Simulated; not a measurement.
# Angle-resolved view of monolayer Zn2In2S5, part 2 of 4

How far below the vacuum do the levels of monolayer Zn2In2S5 lie, and where along the normal do they sit?

DFT, r2SCAN, plane-wave PAW, default files, scalar-relativistic (the session's first sound run).

So far. Step 2 (The crystal that the slab is cut from): The DOS rests on a finite mesh, so a small value at the Fermi level is uncertain. At the Fermi level the DOS is 0.83 states/eV a cell, and on the broadened curves S 3p holds 77 % of the total there.

**3. Relaxation**

System of this step: Zn2In2S5. The cell holds 9 atoms: 5 S, 2 In and 2 Zn. Cell: a = 3.850 Å, b = 3.850 Å, c = 27.431 Å, α = 90.0°, β = 90.0°, γ = 120.0°. It derives from Zn2In2S5. How the cell was made: sheets cut from a layered crystal; 1 sheet. Regions: L1, 1 atom (1 S); L2, 1 atom (1 In); L3, 1 atom (1 S); mid, 1 atom (1 S); rest, 5 atoms (2 Zn, 1 In and 2 S). Vacuum lies along c.

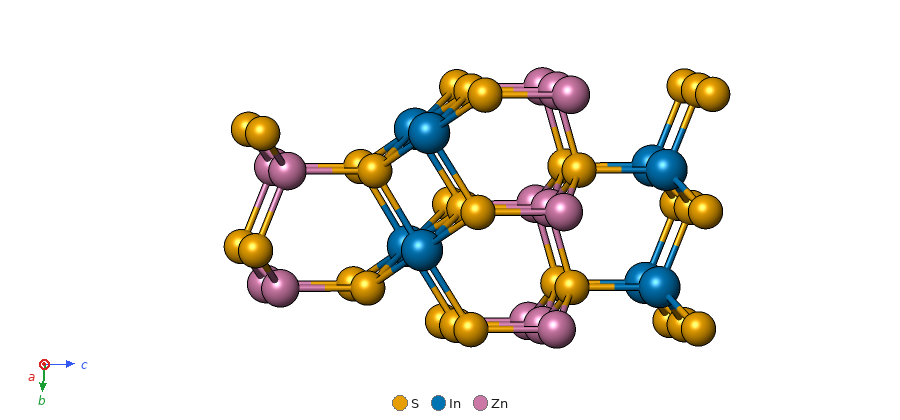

The cell of this step (sulfur orange, indium blue, zinc pink). Bonds to atoms that aren't drawn are left out. 2×2×1 cells are drawn. Some periodic images of atoms are drawn too.

Levels and vacuum steps follow bond lengths, so the atoms are relaxed first. A dipole correction cancels the field between unlike faces. A dispersion term is on.

Contents of input.yaml:

```yaml
crystal:
  lattice:
    - [3.85, 0.0, 0.0]
    - [-1.925, 3.334197805, 0.0]
    - [0.0, 0.0, 27.4312066666]
  atoms:
    - { symbol: S, position: [0.0, 0.0, 0.726588768] }
    - { symbol: In, position: [0.333333333, 0.666666667, 0.693977978] }
    - { symbol: S, position: [0.333333333, 0.666666667, 0.604579432] }
    - { symbol: Zn, position: [0.0, 0.0, 0.581526976] }
    - { symbol: S, position: [0.0, 0.0, 0.493815195] }
    - { symbol: In, position: [0.666666667, 0.333333333, 0.443774499] }
    - { symbol: S, position: [0.333333333, 0.666666667, 0.395420568] }
    - { symbol: Zn, position: [0.333333333, 0.666666667, 0.306022022] }
    - { symbol: S, position: [0.666666667, 0.333333333, 0.273411232] }
kpoints:
  mp_grid: { grid: [6, 6, 1] }
scf:
  occupations: { method: fermi_dirac, width: 0.02 }
  n_extra_bands: 9
hamiltonian:
  xc: r2scan
  pseudopotentials: { kind: paw }
  dispersion: d3bj
output:
  forces: true
  write_potential: true
  volumetric_format: []
efield:
  axis: 3
  dipole_correction: true
relax:
  f_tol: 0.03
  max_steps: 45
```

Command:

```bash
$ dft run input.yaml --threads 4 --pin off --max-ram 8192MiB --backend cpu --events-out ev --progress --plain --runs-dir out
```

Numbers of over 12 decimals in the logs are rounded to 6 here.

What it wrote:

```text
Warning: the engine holds no damping parameters fitted to this dispersion correction and functional, so the run takes those fitted to r2scan beside the three-body term, which d3bj leaves out (hamiltonian.dispersion, under Limitations)
[...]
Crystal: 9 atoms, lattice volume = 352.125 Å³
Basis set: ecut = 500 eV, 8807 PW (Γ), exchange–correlation on 120×120×864 points (64 copies of the dense FFT grid, shifted against one another)
Bands: 49, of which v1, the nominal top of the filled ones, is band 40 counted from 1 (39 counted from 0)
Symmetry: 6 space group operations
[...]
k-points: 7 of 36 (time reversal used)
[...]
SCF iter   1: F=—  HF=-22411.269205 eV  |F-HF|=—  |Δ(HF+E_count)|=         —  Δρ=1.05e-2  dr2=3.54e0  dr2_τ=4.55e-2  ethr=1.77e-3  p=0.233 e·Å  D=1.20e-1 V/Å  ΔV_dip=-3.29 eV  dr2_dipole=2.84e0  V_vac-E_F(+/−)=3.70/6.98 eV  ⟨swp⟩=11.4  Hψ=1828  notcnv=0  defer=2
efield: sawtooth ramp at fractional position 0.9500 (placed from the atoms, in the widest stretch of the axis that holds none; the zero of the levels goes with the place), width 0.1000; the density the first Hamiltonian is built on has a dipole p = 0.233 e·Å; the dipole correction subtracts the counter field D = 1.20e-1 V/Å, which shifts the + side's vacuum level by -3.29 eV against the − side's; the planar-averaged density in the ramp window peaks in size at 4.0e-5 e/Å³
[...]
SCF iter   2: F=—  HF=-22416.044861 eV  |F-HF|=—  |Δ(HF+E_count)|=    4.78e0  Δρ=5.35e-2  dr2=4.22e2  dr2_τ=5.58e-1  ethr=1.77e-3  p=0.535 e·Å  D=2.75e-1 V/Å  ΔV_dip=-7.54 eV  dr2_dipole=3.51e2  V_vac-E_F(+/−)=1.23/8.77 eV  ⟨swp⟩=3.6  Hψ=656  notcnv=0  defer=21  recentre
[...]
SCF iter  16: F=-22411.067798 eV  HF=-22411.067798 eV  |F-HF|=2.83e-7  |Δ(HF+E_count)|=   6.87e-6  Δρ=9.46e-6  dr2=6.27e-7  dr2_τ=4.01e-8  ethr=2.81e-8  p=0.306 e·Å  D=1.57e-1 V/Å  ΔV_dip=-4.31 eV  dr2_dipole=1.11e-8  V_vac-E_F(+/−)=3.12/7.43 eV  ⟨swp⟩=11.1  Hψ=3161  notcnv=0
SCF 1 converged in 16 iterations: F = -22411.067798 eV  dr2 = 6.27e-7
[...]
relax step   1: F+E_penalty+E_count = -22411.06779757 eV  Δ(F+E_penalty+E_count) = +0.000e0 eV  max|allowed force component| = 1.777e0 eV/Å  Δτ_max = 0.0000 Å  (16 SCF iters, dr2 threshold 2.25e-5 eV, accepted)
[...]
iter 1 solved again at ethr=7.18e-4 eV; its pass at ethr=3.10e-3 eV (dr2=5.75e-1 eV) is discarded
SCF iter   1: F=—  HF=-22411.289901 eV  |F-HF|=—  |Δ(HF+E_count)|=         —  Δρ=6.18e-3  dr2=5.74e-1  dr2_τ=5.34e-1  ethr=7.18e-4  p=0.306 e·Å  D=1.57e-1 V/Å  ΔV_dip=-4.31 eV  dr2_dipole=4.16e-1  V_vac-E_F(+/−)=3.25/7.56 eV  ⟨swp⟩=1.0  Hψ=1468  notcnv=0  defer=13
efield: sawtooth ramp at fractional position 0.9500 (handed on by an earlier solve), width 0.1000; the density the first Hamiltonian is built on has a dipole p = 0.306 e·Å; the dipole correction subtracts the counter field D = 1.57e-1 V/Å, which shifts the + side's vacuum level by -4.31 eV against the − side's; the planar-averaged density in the ramp window peaks in size at 1.4e-6 e/Å³
[...]
SCF iter   2: F=—  HF=-22411.554427 eV  |F-HF|=—  |Δ(HF+E_count)|=   2.65e-1  Δρ=4.44e-3  dr2=4.12e-1  dr2_τ=5.61e-3  ethr=7.18e-4  p=0.288 e·Å  D=1.48e-1 V/Å  ΔV_dip=-4.06 eV  dr2_dipole=2.37e-1  V_vac-E_F(+/−)=3.36/7.42 eV  ⟨swp⟩=3.1  Hψ=642  notcnv=0  defer=13
[...]
SCF iter  10: F=-22411.519312 eV  HF=-22411.519353 eV  |F-HF|=4.14e-5  |Δ(HF+E_count)|=   1.70e-6  Δρ=3.89e-5  dr2=3.00e-5  dr2_τ=2.04e-7  ethr=1.25e-7  p=0.287 e·Å  D=1.48e-1 V/Å  ΔV_dip=-4.05 eV  dr2_dipole=1.38e-5  V_vac-E_F(+/−)=3.38/7.43 eV  ⟨swp⟩=11.6  Hψ=3340  notcnv=0
SCF 2 converged in 10 iterations: F = -22411.519312 eV  dr2 = 3.00e-5
relax step   2: F+E_penalty+E_count = -22411.51931183 eV  Δ(F+E_penalty+E_count) = -4.515e-1 eV  max|allowed force component| = 1.017e0 eV/Å  Δτ_max = 0.1947 Å  (10 SCF iters, dr2 threshold 1.00e-4 eV, accepted)
[...]
SCF iter   8: F=-22411.656280 eV  HF=-22411.656332 eV  |F-HF|=5.23e-5  |Δ(HF+E_count)|=   2.47e-5  Δρ=7.47e-5  dr2=5.66e-5  dr2_τ=7.43e-7  ethr=8.08e-8  p=0.266 e·Å  D=1.37e-1 V/Å  ΔV_dip=-3.75 eV  dr2_dipole=2.31e-6  V_vac-E_F(+/−)=3.61/7.36 eV  ⟨swp⟩=11.7  Hψ=3621  notcnv=0
SCF 3 converged in 8 iterations: F = -22411.656280 eV  dr2 = 5.66e-5
relax step   3: F+E_penalty+E_count = -22411.65627996 eV  Δ(F+E_penalty+E_count) = -1.370e-1 eV  max|allowed force component| = 3.189e-1 eV/Å  Δτ_max = 0.1683 Å  (8 SCF iters, dr2 threshold 6.47e-5 eV, accepted)
[...]
relax step   4: F+E_penalty+E_count = -22411.69141240 eV  Δ(F+E_penalty+E_count) = -3.513e-2 eV  max|allowed force component| = 2.088e-1 eV/Å  Δτ_max = 0.0956 Å  (9 SCF iters, dr2 threshold 1.00e-5 eV, accepted)
[...]
relax step   5: F+E_penalty+E_count = -22411.69790651 eV  Δ(F+E_penalty+E_count) = -6.494e-3 eV  max|allowed force component| = 2.160e-1 eV/Å  Δτ_max = 0.0493 Å  (8 SCF iters, dr2 threshold 4.29e-6 eV, accepted)
[...]
relax step   6: F+E_penalty+E_count = -22411.70159199 eV  Δ(F+E_penalty+E_count) = -3.685e-3 eV  max|allowed force component| = 5.937e-2 eV/Å  Δτ_max = 0.0186 Å  (7 SCF iters, dr2 threshold 2.00e-5 eV, accepted)
SCF iter   1: F=—  HF=-22411.701687 eV  |F-HF|=—  |Δ(HF+E_count)|=         —  Δρ=2.35e-4  dr2=9.78e-4  dr2_τ=7.06e-4  ethr=1.41e-5  p=0.271 e·Å  D=1.39e-1 V/Å  ΔV_dip=-3.83 eV  dr2_dipole=2.64e-4  V_vac-E_F(+/−)=3.39/7.21 eV  ⟨swp⟩=3.0  Hψ=717  notcnv=0  defer=20
[...]
SCF iter   9: F=-22411.701876 eV  HF=-22411.701876 eV  |F-HF|=2.21e-9  |Δ(HF+E_count)|=   1.06e-8  Δρ=1.08e-6  dr2=8.21e-9  dr2_τ=1.41e-10  ethr=1.25e-10  p=0.273 e·Å  D=1.40e-1 V/Å  ΔV_dip=-3.85 eV  dr2_dipole=8.81e-12  V_vac-E_F(+/−)=3.39/7.24 eV  ⟨swp⟩=9.9  Hψ=2602  notcnv=0
SCF 7 converged in 9 iterations: F = -22411.701876 eV  dr2 = 8.21e-9
relax step   7: F+E_penalty+E_count = -22411.70187638 eV  Δ(F+E_penalty+E_count) = -2.844e-4 eV  max|allowed force component| = 2.326e-2 eV/Å  Δτ_max = 0.0095 Å  (9 SCF iters, accepted)
NSCF: frozen V_eff on 7 k-points
the band table was solved once a step of the walk had ended and its energy, with any forces and stress, was formed, with the checks that follow a solve (1851 applications of the Hamiltonian). They found nothing against the state; the energy, forces and stress were not computed again (output.eigenvalues in the input reference)
[...]
SCF iter   1: F=—  HF=-22411.701876 eV  |F-HF|=—  |Δ(HF+E_count)|=         —  Δρ=1.08e-6  dr2=8.21e-9  dr2_τ=1.41e-10  ethr=1.03e-11  p=0.273 e·Å  D=1.40e-1 V/Å  ΔV_dip=-3.85 eV  dr2_dipole=8.92e-12  V_vac-E_F(+/−)=3.39/7.24 eV  ⟨swp⟩=1.0  Hψ=1002  notcnv=0
efield: sawtooth ramp at fractional position 0.9500 (kept from the solve that this one continues, or follows in the run), width 0.1000; the density the first Hamiltonian is built on has a dipole p = 0.273 e·Å; the dipole correction subtracts the counter field D = 1.40e-1 V/Å, which shifts the + side's vacuum level by -3.85 eV against the − side's; the planar-averaged density in the ramp window peaks in size at 3.0e-6 e/Å³
[...]
SCF iter   2: F=-22411.701876 eV  HF=-22411.701876 eV  |F-HF|=8.40e-9  |Δ(HF+E_count)|=   3.74e-9  Δρ=9.30e-7  dr2=6.70e-9  dr2_τ=7.09e-11  ethr=1.03e-11  p=0.273 e·Å  D=1.40e-1 V/Å  ΔV_dip=-3.85 eV  dr2_dipole=2.35e-9  V_vac-E_F(+/−)=3.39/7.24 eV  ⟨swp⟩=9.3  Hψ=2392  notcnv=0
SCF 8 converged in 2 iterations: F = -22411.701876 eV  dr2 = 6.70e-9
[...]
WARN: The output density's exchange-correlation potential varies sharply where the density is thin. Do not read a vacuum level from v_tot or v_xc, or from such a field of the output density. On a cell that repeats whose density bears no net charge and no dipole along the vacuum's axis use v_es (v_loc + v_h of the components); under efield.dipole_correction with no amplitude use v_es + v_field, which holds any externa [...]
SCF converged after 2 iterations
Free energy (F): -22411.701876 eV
[...]
Internal energy: -22411.696185 eV  (E = F + TS)
E sigma→0 (E₀):  -22411.699030 eV
Entropy (-TS):   -0.005692 eV (-0.632 meV/atom)
Fermi energy:    1.682756 eV
Dipole field:    D = 0.140285 V/Å  (p = 0.272991 e·Å, saw-weighted, corrected)
Work function:   Φ+ = 3.3892 eV   Φ− = 7.2374 eV
Levels:          The Fermi level and band energies are counted from a zero that moves with the ramp; work functions are not
[...]
--- Forces (eV/Å), atoms counted from 1 ---
  atom   1  S      0.00000000    -0.00000000    -0.00111139
  atom   2  In     0.00000000     0.00000000     0.01750549
  atom   3  S      0.00000000     0.00000000    -0.02325354
  atom   4  Zn     0.00000000    -0.00000000     0.01665312
  atom   5  S     -0.00000000     0.00000000    -0.00976149
  atom   6  In     0.00000000     0.00000000     0.00034377
  atom   7  S     -0.00000000    -0.00000000     0.00394627
  atom   8  Zn     0.00000000    -0.00000000    -0.00873932
  atom   9  S      0.00000000     0.00000000     0.00441641
  max |Σ_I F_I| component: 6.84e-7 eV/Å
--- Band table (eV; the first three rows and the last of 7) ---
  k-point 0: bands = [... 36 lower, 0.3861, 0.7320, 1.1736, 2.0111, 2.0111, 2.5696, 4.0161, 4.6856, ... 5 higher]
  k-point 1: bands = [... 36 lower, 0.4657, 0.7374, 1.2829, 1.6182, 1.7094, 3.4142, 4.0258, 4.5409, ... 5 higher]
  k-point 2: bands = [... 36 lower, -0.3244, 0.3581, 0.9613, 1.4755, 1.9408, 2.5888, 3.8052, 4.1489, ... 5 higher]
  k-point 6: bands = [... 36 lower, -1.1572, -0.5448, 0.0875, 1.6033, 2.5764, 2.7957, 4.3940, 4.4014, ... 5 higher]
--- Relaxed structure (7 steps of the walk, 7 accepted, 0 SCFs on fresh bases) ---
  F+E_penalty+E_count = -22411.70187638 eV   max|allowed force component| = 2.326e-2 eV/Å
  atoms:
    - { symbol: S, position: [8.223874266056489e-18, -1.3706457079936534e-17, 0.738573] }
    - { symbol: In, position: [0.333333, 0.666667, 0.697324] }
    - { symbol: S, position: [0.333333, 0.666667, 0.608110] }
    - { symbol: Zn, position: [8.223874266056494e-18, -1.3706457079936523e-17, 0.574315] }
    - { symbol: S, position: [8.223874266056498e-18, -1.3706457079936515e-17, 0.494584] }
    - { symbol: In, position: [0.666667, 0.333333, 0.438030] }
    - { symbol: S, position: [0.333333, 0.666667, 0.392399] }
    - { symbol: Zn, position: [0.333333, 0.666667, 0.296475] }
    - { symbol: S, position: [0.666667, 0.333333, 0.279307] }
```

Run time: 58 s. Hardware: 4 threads of Arm Neoverse V2, shared host; peak memory 1.4 GiB.

The steps of the relaxation:

| step | energy less that of the first step (eV) | largest force component (eV/Å) |
| --- | --- | --- |
| 1 | 0.0000 | 1.7768 |
| 2 | -0.4515 | 1.0172 |
| 3 | -0.5885 | 0.3189 |
| 4 | -0.6236 | 0.2088 |
| 5 | -0.6301 | 0.2160 |
| 6 | -0.6338 | 0.0594 |
| 7 | -0.6341 | 0.0233 |

Forces are held to the 6 operations that the run works with; a distortion that breaks them can't arise in this run.

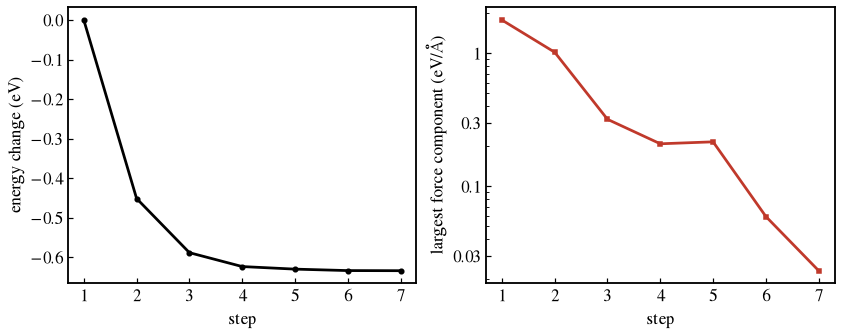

Energy and largest force along the relaxation.

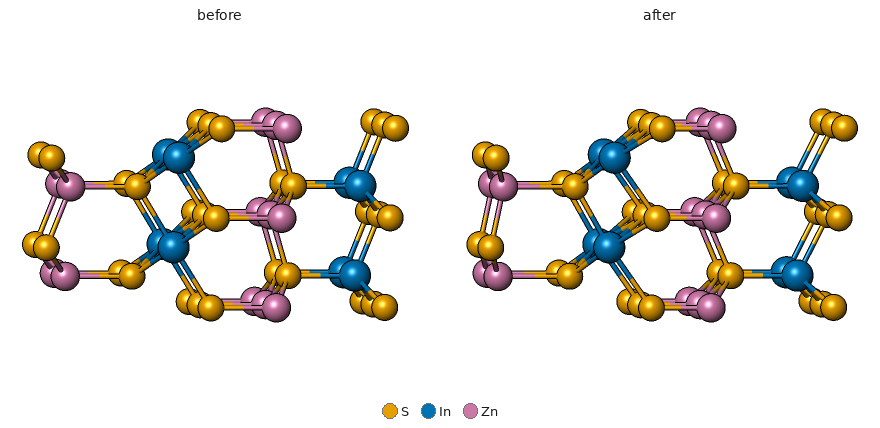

Before and after, at one scale. Bonds to atoms that aren't drawn are left out.

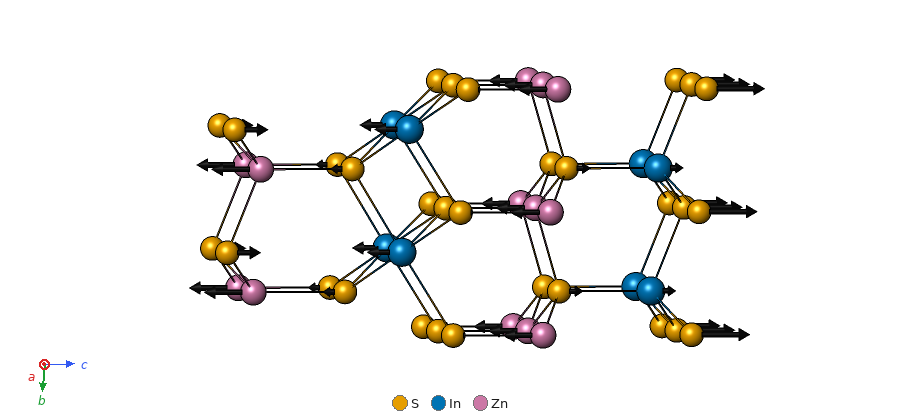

Displacements in the relaxation, exaggerated; the longest in the cell stands for 0.33 Å. Bonds to atoms that aren't drawn are left out. 2×2×1 cells are drawn. Some periodic images of atoms are drawn too.

The atoms that moved most (Å):

| atom | dx | dy | dz | length |
| --- | --- | --- | --- | --- |
| S1 | 0.000 | 0.000 | 0.329 | 0.329 |
| Zn8 | 0.000 | 0.000 | -0.262 | 0.262 |
| Zn4 | 0.000 | 0.000 | -0.198 | 0.198 |
| S9 | 0.000 | 0.000 | 0.162 | 0.162 |
| In6 | 0.000 | 0.000 | -0.158 | 0.158 |
| S3 | 0.000 | 0.000 | 0.097 | 0.097 |
| In2 | 0.000 | 0.000 | 0.092 | 0.092 |
| S7 | 0.000 | 0.000 | -0.083 | 0.083 |

This step gave:

```
free energy               : -22411.7019 eV
energy at zero smearing   : -22411.6990 eV
smearing term TS          : 0.005692 eV
Fermi energy              : 1.683 eV
work function, upper face : 3.389 eV
work function, lower face : 7.238 eV
```

The relaxation ends 70 meV an atom lower, with a largest force component of 0.023 eV/Å.

[end of part 2 of 4]

[Logs are printed without paths, hosts, clocks, repeated set-up lines and the standing remarks that a program may print on its own settings, such as how far it seeks lower states.]

[Hosts, paths, dates, database ids (printed as entryN), source tags and the programs' standing remarks are cut or masked in the printed files.]

[Maps of the electrostatic potential energy from the program leave out the sawtooth potential of an applied field or a dipole correction, so their vacuum need not be flat; work functions include it.]
